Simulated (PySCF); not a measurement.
# methyl isopropyl ketone (C5H10O): NMR shifts and electronic excitations at several levels of theory

Aim: compute the NMR shifts and electronic excitations of methyl isopropyl ketone (C5H10O) (`CC(=O)C(C)C`) at several levels, and see how far they spread and what each costs.

Programs: PySCF 2.14.0, with density-fitted response routines of our own. Each step states its level of theory. These are calculated values for one molecule in the gas phase, unless marked as measured. Atoms count from 0, in the outputs and in this text.

**The experiment to reproduce.**

From Pretsch, Buehlmann, Badertscher, Structure Determination of Organic Compounds, 4th ed. (2009), for a solution: 13C shift of C3 against TMS 41.6 ppm; 13C shift of C4, C5 against TMS 18.2 ppm; 1H shift of H9 against TMS 2.58 ppm; 1H shift of H10, H11, H12, H13, H14, H15 against TMS 1.11 ppm.

From Muller, Mokrushina, Arlt, J. Chem. Eng. Data 57 (2012) 1231, supporting information: dipole moment (phase not stated) 2.77 D.

The results are compared with them further down.

### 1 The starting structure

16 atoms, charge 0, multiplicity 1; geometry from: MMFF94s.

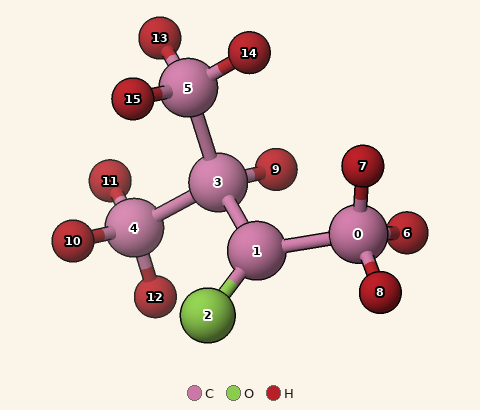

The starting geometry (carbon pink, oxygen green, hydrogen red), atoms numbered.

### 2 Relaxing the molecule at PBE0-D3(BJ)/def2-SVP

What the job is given:

```
{"job": {"xc": "PBE0", "basis": "def2-SVP", "d3": "d3bj", "grid": 1, "kind": "geom"}, "charge": 0, "multiplicity": 1}
C      2.136634     0.299549    -0.099977
C      0.909911    -0.469475     0.322233
O      0.985521    -1.356529     1.172566
C     -0.411983    -0.069503    -0.326769
C     -1.426206    -1.207801    -0.248878
C     -0.957369     1.189053     0.337466
H      2.232556     0.271663    -1.188231
H      2.066534     1.332620     0.247090
H      3.026619    -0.161794     0.337481
H     -0.214122     0.131617    -1.386443
H     -1.687348    -1.442986     0.788920
H     -2.347703    -0.944204    -0.778435
H     -1.023448    -2.119364    -0.703718
H     -1.910447     1.486743    -0.111983
H     -0.260830     2.026775     0.228597
H     -1.118319     1.033635     1.410081
```

Launch:

```console
$ OMP_NUM_THREADS=1 python probes_run.py task.json out
```

One launch serves the whole session: the jobs run in the order shown.

Output:

```text
step   0  E = -271.27023982  max force = 0.026229
step   1  E = -271.27204054  max force = 0.007280
step   2  E = -271.27223845  max force = 0.002215
step   3  E = -271.27223484  max force = 0.002855
step   4  E = -271.27228670  max force = 0.000944
step   5  E = -271.27229338  max force = 0.000147
optimisation converged
```

It took 46 s on 1 thread, shared host.

Step by step:

```
step  energy from step 0 (eV)  largest force component (eV/Å)
   0                   0.0000                          1.3487
   1                  -0.0490                          0.3744
   2                  -0.0544                          0.1139
   3                  -0.0543                          0.1468
   4                  -0.0557                          0.0485
   5                  -0.0559                          0.0076
```

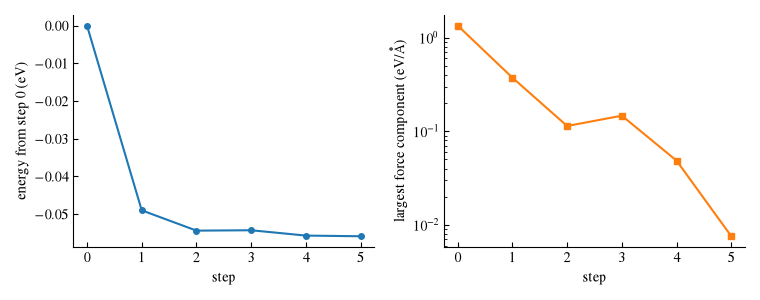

Energy and largest force along the relaxation.

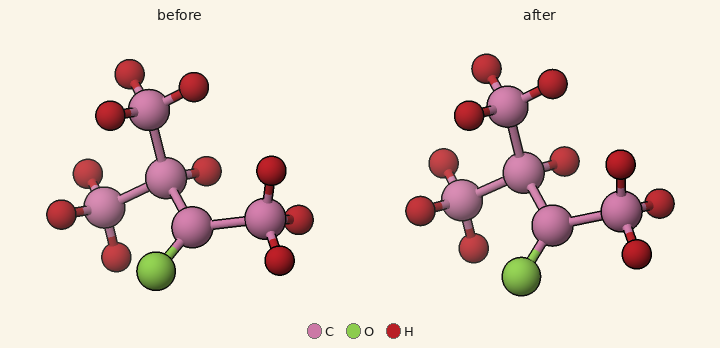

Before and after, at one scale.

Distances of close pairs at the start and the end, largest changes first:

```
  bond  before (Å)  after (Å)  change (Å)
 C1–O2       1.231      1.208      -0.023
 C3–H9       1.097      1.106      +0.010
 C0–H7       1.092      1.101      +0.009
 C0–H6       1.093      1.101      +0.009
 C3–C5       1.524      1.532      +0.008
 C3–C4       1.527      1.519      -0.007
C5–H15       1.096      1.102      +0.006
C5–H13       1.095      1.100      +0.005
```

The next job starts from the end point, and lists it.

```
                         at the end point                value
  point group (found at 0.08 Å tolerance)                   C1
rotational constants (GHz, main isotopes)  4.727, 3.007, 2.140
                        dipole moment (D)                 2.74
```

### 3 Shielding tensors: PBE0/cc-pVDZ

What the job is given:

```
{"job": {"kind": "nmr", "xc": "PBE0", "basis": "cc-pVDZ", "pop": true}, "charge": 0, "multiplicity": 1}
C      2.115436     0.330006    -0.048634
C      0.917660    -0.555788     0.200165
O      1.022891    -1.595760     0.805595
C     -0.426804    -0.082411    -0.344832
C     -1.463438    -1.191402    -0.279038
C     -0.891879     1.173271     0.399738
H      2.242014     0.514563    -1.127037
H      1.981732     1.311895     0.430568
H      3.014267    -0.151776     0.355205
H     -0.255708     0.200433    -1.400559
H     -1.660505    -1.474628     0.765449
H     -2.409893    -0.866474    -0.736663
H     -1.116132    -2.095643    -0.798495
H     -1.863534     1.509806     0.007905
H     -0.186538     2.010939     0.297003
H     -1.019569     0.962971     1.473629
```

Level: GIAO PBE0/cc-pVDZ NMR shielding, non-relativistic, gas phase.

Output:

```text
coarse grid: 12720 points
cycle   1  E = -271.3260536315  dE =  5.870e-01  |g| = 8.003e-01  |ddm| = 6.955e+00
cycle   2  E = -270.9601979544  dE =  3.659e-01  |g| = 1.577e+00  |ddm| = 3.246e+00
cycle   3  E = -271.4567665451  dE = -4.966e-01  |g| = 1.785e-01  |ddm| = 2.208e+00
cycle   4  E = -271.4642820282  dE = -7.515e-03  |g| = 5.167e-02  |ddm| = 3.611e-01
cycle   5  E = -271.4649018617  dE = -6.198e-04  |g| = 1.022e-02  |ddm| = 8.494e-02
cycle   6  E = -271.4649245318  dE = -2.267e-05  |g| = 3.521e-03  |ddm| = 1.882e-02
cycle   7  E = -271.4649272599  dE = -2.728e-06  |g| = 8.111e-04  |ddm| = 6.025e-03
final grid: 120968 points
cycle   8  E = -271.4726155544  dE = -1.451e-05  |g| = 1.186e-02  |ddm| = 5.888e-02
cycle   9  E = -271.4725532189  dE =  6.234e-05  |g| = 2.123e-02  |ddm| = 4.326e-02
cycle  10  E = -271.4726459468  dE = -9.273e-05  |g| = 2.831e-03  |ddm| = 2.727e-02
cycle  11  E = -271.4726476762  dE = -1.729e-06  |g| = 1.436e-04  |ddm| = 4.264e-03
cycle  12  E = -271.4726476806  dE = -4.411e-09  |g| = 7.693e-05  |ddm| = 3.645e-04
cycle  13  E = -271.4726476822  dE = -1.512e-09  |g| = 1.562e-05  |ddm| = 1.501e-04
cycle  14  E = -271.4726476822  dE = -7.742e-11  |g| = 3.467e-06  |ddm| = 3.599e-05
converged SCF energy = -271.4726476822

GIAO shielding tensors (ppm)
atom      isotropic    diamagn.    paramagn.     s11        s22        s33       span
  0 C      169.612     251.092     -81.480    147.470    160.696    200.671     53.201
  1 C       -9.035     250.410    -259.445    -86.510    -54.011    113.417    199.927
  2 O     -295.008     400.378    -695.386   -875.415   -366.176    356.568   1231.983
  3 C      152.966     249.808     -96.842    134.295    147.341    177.263     42.968
  4 C      177.845     245.516     -67.671    167.762    173.544    192.230     24.468
  5 C      174.875     246.590     -71.715    158.322    171.517    194.787     36.465
  6 H       29.461      30.419      -0.958     26.047     29.279     33.056      7.009
  7 H       28.872      31.162      -2.289     24.746     30.361     31.510      6.764
  8 H       29.708      28.422       1.286     26.540     27.983     34.600      8.060
  9 H       29.093      33.680      -4.588     25.007     29.297     32.975      7.968
 10 H       30.234      30.903      -0.669     27.332     27.912     35.459      8.127
 11 H       30.763      29.653       1.109     26.736     29.037     36.514      9.779
 12 H       30.222      30.143       0.079     26.377     27.636     36.653     10.276
 13 H       30.194      30.154       0.040     26.250     28.546     35.784      9.533
 14 H       29.964      31.690      -1.725     25.610     28.992     35.292      9.682
 15 H       30.556      31.285      -0.730     27.394     28.558     35.715      8.321
```

Run time: 16 s. Hardware: 1 thread, shared host.

Shifts follow as δ = σ(reference) − σ, with reference shieldings (ppm) from runs at the same level and on the same kind of geometry: 1H TMS 31.29, 13C TMS 196.8, 17O H2O 343.3. The references are single molecules in the gas phase, so shifts against H2O, NH3, PH3, H3PO4 or CFCl3 are not on the usual liquid scales and can be off by tens of ppm. Atoms listed in one row are averaged.

```
                       atoms                                  environment  σ (ppm)  δ (ppm)  measured
                          C1                       ketone carbonyl carbon     -9.0    205.8         –
                          C3                       sp3 CH α to a carbonyl    153.0     43.8      41.6
                          C0                methyl carbon α to a carbonyl    169.6     27.1         –
                      C4, C5                                methyl carbon    176.4     20.4      18.2
                          H9        hydrogen on an sp3 CH α to a carbonyl    29.09     2.20      2.58
                  H6, H7, H8  hydrogen on a methyl carbon α to a carbonyl    29.35     1.94         –
H10, H11, H12, H13, H14, H15                  hydrogen on a methyl carbon    30.32     0.97      1.11
                          O2                                ketone oxygen   -295.0    638.3         –
```

Measured values: solution, not stated per compound (mostly CDCl3 or CCl4); Pretsch, Buehlmann, Badertscher, Structure Determination of Organic Compounds, 4th ed. (2009), against TMS.

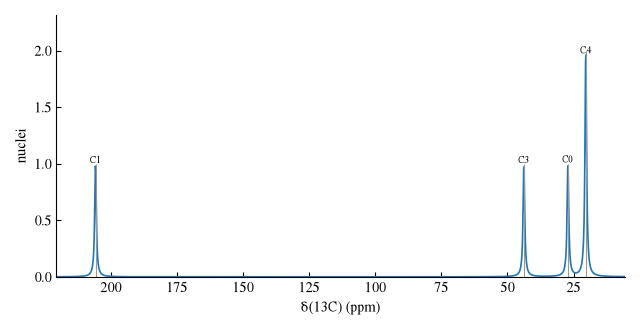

13C lines at the computed shifts, without couplings. Lines are broadened to a width of 0.74 ppm (Lorentzian).

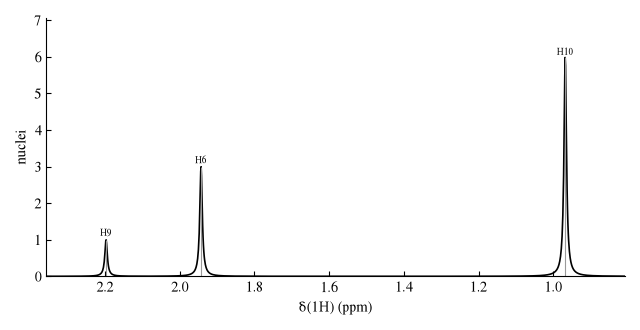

1H lines at the computed shifts, without couplings. Lines are broadened to a width of 0.01 ppm (Lorentzian).

Charges from the same density, by scheme (e):

```
 atoms  Mulliken    IAO  Hirshfeld  ESP fit
    C0     -0.05  -0.47      -0.12    -0.54
    C1      0.06   0.39       0.17     0.53
    O2     -0.21  -0.40      -0.22    -0.45
    C3     -0.23  -0.14      -0.02     0.27
C4, C5     -0.03  -0.41      -0.11    -0.49
```

IAO charges:

C0 -0.47; C1 0.39; O2 -0.40; C3 -0.14; C4 -0.41; C5 -0.41; H6 0.15; H7 0.16; H8 0.16; H9 0.13; H10 0.14; H11 0.13; H12 0.15; H13 0.14; H14 0.13; H15 0.14

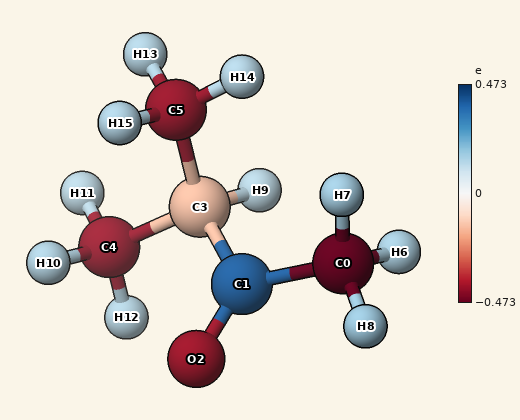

IAO charges, as colours on the atoms.

Mayer bond orders: C0–C1 1.05, C1–O2 2.19, C1–C3 0.94, C3–C4 1.08, C3–C5 1.05.

### 4 Nuclear shieldings: PBE0/cc-pVTZ

Same as in step 3 but for these lines:

```diff
@@ -1,2 +1,2 @@
-{"job": {"kind": "nmr", "xc": "PBE0", "basis": "cc-pVDZ", "pop": true}, "charge": 0, "multiplicity": 1}
+{"job": {"kind": "nmr", "xc": "PBE0", "basis": "cc-pVTZ", "pop": true}, "charge": 0, "multiplicity": 1}
 C      2.115436     0.330006    -0.048634
```

Method: GIAO PBE0/cc-pVTZ NMR shielding, non-relativistic, gas phase.

Output:

```text
coarse grid: 12720 points
cycle   1  E = -271.4241618608  dE =  5.341e-01  |g| = 8.242e-01  |ddm| = 7.712e+00
cycle   2  E = -271.0516982613  dE =  3.725e-01  |g| = 1.627e+00  |ddm| = 4.011e+00
cycle   3  E = -271.5554381819  dE = -5.037e-01  |g| = 1.939e-01  |ddm| = 2.930e+00
cycle   4  E = -271.5637671977  dE = -8.329e-03  |g| = 5.845e-02  |ddm| = 3.801e-01
cycle   5  E = -271.5645143186  dE = -7.471e-04  |g| = 1.128e-02  |ddm| = 8.813e-02
cycle   6  E = -271.5645398571  dE = -2.554e-05  |g| = 4.020e-03  |ddm| = 1.912e-02
cycle   7  E = -271.5645433251  dE = -3.468e-06  |g| = 8.567e-04  |ddm| = 7.254e-03
final grid: 120968 points
cycle   8  E = -271.5517808716  dE = -8.304e-05  |g| = 1.296e-02  |ddm| = 1.384e-01
cycle   9  E = -271.5517068000  dE =  7.407e-05  |g| = 2.366e-02  |ddm| = 4.570e-02
cycle  10  E = -271.5518131590  dE = -1.064e-04  |g| = 2.961e-03  |ddm| = 2.959e-02
cycle  11  E = -271.5518148956  dE = -1.737e-06  |g| = 2.561e-04  |ddm| = 4.669e-03
cycle  12  E = -271.5518149100  dE = -1.441e-08  |g| = 1.047e-04  |ddm| = 5.404e-04
cycle  13  E = -271.5518149125  dE = -2.529e-09  |g| = 2.756e-05  |ddm| = 1.975e-04
cycle  14  E = -271.5518149127  dE = -1.834e-10  |g| = 4.301e-06  |ddm| = 4.964e-05
converged SCF energy = -271.5518149127

GIAO shielding tensors (ppm)
atom      isotropic    diamagn.    paramagn.     s11        s22        s33       span
  0 C      159.490     247.796     -88.307    136.479    149.271    192.720     56.241
  1 C      -25.872     241.983    -267.855   -109.255    -69.104    100.743    209.998
  2 O     -319.328     401.126    -720.454   -902.468   -403.462    347.947   1250.415
  3 C      143.581     246.858    -103.277    123.203    139.204    168.337     45.134
  4 C      169.189     243.175     -73.986    159.211    163.799    184.557     25.346
  5 C      165.729     244.128     -78.399    148.489    161.819    186.880     38.391
  6 H       29.349      30.062      -0.713     26.008     29.127     32.913      6.905
  7 H       28.727      30.413      -1.686     24.710     30.182     31.287      6.577
  8 H       29.520      29.858      -0.338     26.354     27.928     34.277      7.923
  9 H       28.819      32.162      -3.343     24.758     28.968     32.733      7.975
 10 H       30.205      30.348      -0.142     27.383     27.918     35.315      7.932
 11 H       30.727      30.223       0.505     26.678     28.941     36.561      9.883
 12 H       30.164      30.025       0.139     26.333     27.551     36.607     10.274
 13 H       30.124      30.329      -0.205     26.148     28.451     35.773      9.626
 14 H       29.810      31.085      -1.274     25.434     28.767     35.230      9.797
 15 H       30.565      30.587      -0.022     27.377     28.578     35.741      8.364
```

It took 64 s on 1 thread, shared host.

In short: δ C1 213.2, C3 43.7, C0 27.8, C4 19.8, H9 2.47, H6 2.09 ppm (means over like atoms).

### 5 Nuclear shieldings: PBE0/aug-cc-pVDZ

Same as in step 4 but for these lines:

```diff
@@ -1,2 +1,2 @@
-{"job": {"kind": "nmr", "xc": "PBE0", "basis": "cc-pVTZ", "pop": true}, "charge": 0, "multiplicity": 1}
+{"job": {"kind": "nmr", "xc": "PBE0", "basis": "aug-cc-pVDZ", "pop": true}, "charge": 0, "multiplicity": 1}
 C      2.115436     0.330006    -0.048634
```

With the program's defaults for keys left out, this is: GIAO PBE0/aug-cc-pVDZ NMR shielding, non-relativistic, gas phase.

Output:

```text
coarse grid: 12720 points
cycle   1  E = -271.3478095193  dE =  5.708e-01  |g| = 7.849e-01  |ddm| = 1.021e+01
cycle   2  E = -270.9800086006  dE =  3.678e-01  |g| = 1.572e+00  |ddm| = 3.546e+00
cycle   3  E = -271.4740593649  dE = -4.941e-01  |g| = 1.808e-01  |ddm| = 2.356e+00
cycle   4  E = -271.4816098010  dE = -7.550e-03  |g| = 5.237e-02  |ddm| = 4.619e-01
cycle   5  E = -271.4822492984  dE = -6.395e-04  |g| = 1.011e-02  |ddm| = 1.347e-01
cycle   6  E = -271.4822713868  dE = -2.209e-05  |g| = 3.534e-03  |ddm| = 3.223e-02
cycle   7  E = -271.4822741873  dE = -2.801e-06  |g| = 7.785e-04  |ddm| = 8.607e-03
final grid: 120968 points
cycle   8  E = -271.4900771228  dE = -3.004e-05  |g| = 1.175e-02  |ddm| = 2.666e-01
cycle   9  E = -271.4900155583  dE =  6.156e-05  |g| = 2.111e-02  |ddm| = 6.155e-02
cycle  10  E = -271.4901066007  dE = -9.104e-05  |g| = 2.857e-03  |ddm| = 3.129e-02
cycle  11  E = -271.4901083480  dE = -1.747e-06  |g| = 1.683e-04  |ddm| = 5.174e-03
cycle  12  E = -271.4901083539  dE = -5.953e-09  |g| = 9.594e-05  |ddm| = 7.702e-04
cycle  13  E = -271.4901083562  dE = -2.301e-09  |g| = 2.122e-05  |ddm| = 2.969e-04
cycle  14  E = -271.4901083564  dE = -1.251e-10  |g| = 3.374e-06  |ddm| = 7.541e-05
converged SCF energy = -271.4901083564

GIAO shielding tensors (ppm)
atom      isotropic    diamagn.    paramagn.     s11        s22        s33       span
  0 C      168.464     228.339     -59.875    146.230    158.905    200.256     54.026
  1 C      -13.683     220.860    -234.543    -93.334    -59.231    111.518    204.852
  2 O     -276.053     403.336    -679.389   -831.132   -349.485    352.459   1183.591
  3 C      150.923     212.912     -61.989    130.787    146.926    175.056     44.269
  4 C      177.546     202.541     -24.995    167.085    173.575    191.978     24.892
  5 C      174.479     203.688     -29.209    158.245    170.587    194.606     36.361
  6 H       29.362      26.613       2.750     26.029     29.163     32.894      6.865
  7 H       28.765      27.978       0.786     24.794     30.205     31.295      6.501
  8 H       29.503      25.302       4.201     26.352     28.011     34.146      7.794
  9 H       28.836      27.125       1.711     24.818     28.968     32.722      7.904
 10 H       30.205      24.067       6.138     27.442     27.956     35.216      7.774
 11 H       30.775      25.955       4.820     26.812     28.995     36.517      9.705
 12 H       30.184      26.280       3.904     26.346     27.660     36.544     10.198
 13 H       30.149      25.992       4.157     26.221     28.505     35.722      9.501
 14 H       29.860      27.476       2.384     25.531     28.882     35.167      9.636
 15 H       30.602      23.204       7.398     27.447     28.621     35.738      8.291
```

Run time: 40 s. Hardware: 1 thread, shared host.

In short: δ C1 208.8, C3 44.2, C0 26.7, C4 19.1, H9 2.56, H6 2.18 ppm (means over like atoms).

### 6 NMR shieldings: PBE0/IGLO-III

Same as in step 5 but for these lines:

```diff
@@ -1,2 +1,2 @@
-{"job": {"kind": "nmr", "xc": "PBE0", "basis": "aug-cc-pVDZ", "pop": true}, "charge": 0, "multiplicity": 1}
+{"job": {"kind": "nmr", "xc": "PBE0", "basis": "IGLO-III", "pop": true}, "charge": 0, "multiplicity": 1}
 C      2.115436     0.330006    -0.048634
```

Method: GIAO PBE0/IGLO-III NMR shielding, non-relativistic, gas phase.

Output:

```text
coarse grid: 12720 points
cycle   1  E = -271.4247808402  dE =  5.389e-01  |g| = 8.313e-01  |ddm| = 2.489e+00
cycle   2  E = -271.0317845500  dE =  3.930e-01  |g| = 1.660e+00  |ddm| = 2.532e+00
cycle   3  E = -271.5576020879  dE = -5.258e-01  |g| = 1.953e-01  |ddm| = 2.184e+00
cycle   4  E = -271.5658790404  dE = -8.277e-03  |g| = 6.268e-02  |ddm| = 1.266e-01
cycle   5  E = -271.5667474262  dE = -8.684e-04  |g| = 1.105e-02  |ddm| = 3.584e-02
cycle   6  E = -271.5667711630  dE = -2.374e-05  |g| = 4.085e-03  |ddm| = 8.054e-03
cycle   7  E = -271.5667747854  dE = -3.622e-06  |g| = 8.385e-04  |ddm| = 3.188e-03
final grid: 120968 points
cycle   8  E = -271.5664702219  dE = -9.647e-05  |g| = 1.188e-02  |ddm| = 7.899e-02
cycle   9  E = -271.5664113272  dE =  5.889e-05  |g| = 2.122e-02  |ddm| = 1.501e-02
cycle  10  E = -271.5664970619  dE = -8.573e-05  |g| = 2.962e-03  |ddm| = 1.001e-02
cycle  11  E = -271.5664987600  dE = -1.698e-06  |g| = 2.882e-04  |ddm| = 1.780e-03
cycle  12  E = -271.5664987784  dE = -1.848e-08  |g| = 1.066e-04  |ddm| = 2.579e-04
cycle  13  E = -271.5664987810  dE = -2.568e-09  |g| = 2.920e-05  |ddm| = 8.015e-05
cycle  14  E = -271.5664987812  dE = -2.052e-10  |g| = 4.513e-06  |ddm| = 2.022e-05
converged SCF energy = -271.5664987812

GIAO shielding tensors (ppm)
atom      isotropic    diamagn.    paramagn.     s11        s22        s33       span
  0 C      155.215     251.737     -96.523    131.548    144.520    189.576     58.027
  1 C      -36.772     249.848    -286.620   -121.621    -84.026     95.331    216.952
  2 O     -333.045     397.510    -730.555   -931.381   -414.537    346.783   1278.163
  3 C      138.367     254.103    -115.736    117.074    133.821    164.205     47.132
  4 C      165.336     245.574     -80.238    154.985    159.830    181.193     26.208
  5 C      161.534     249.599     -88.065    143.693    157.361    183.548     39.855
  6 H       29.394      30.327      -0.933     26.054     29.154     32.975      6.920
  7 H       28.784      31.154      -2.370     24.779     30.231     31.342      6.564
  8 H       29.536      28.458       1.078     26.301     28.062     34.246      7.945
  9 H       28.835      33.458      -4.623     24.772     28.947     32.785      8.014
 10 H       30.253      29.872       0.380     27.444     28.009     35.306      7.862
 11 H       30.807      28.916       1.891     26.725     29.068     36.629      9.904
 12 H       30.225      28.923       1.302     26.371     27.675     36.630     10.259
 13 H       30.184      29.688       0.496     26.182     28.551     35.819      9.636
 14 H       29.887      31.643      -1.756     25.518     28.884     35.259      9.741
 15 H       30.625      31.229      -0.605     27.385     28.671     35.817      8.432
```

It took 60 s on 1 thread, shared host.

This run: δ C1 220.5, C3 45.4, C0 28.6, C4 20.3, H9 2.54, H6 2.14 ppm (means over like atoms).

(Continued in part 2 of 2.)
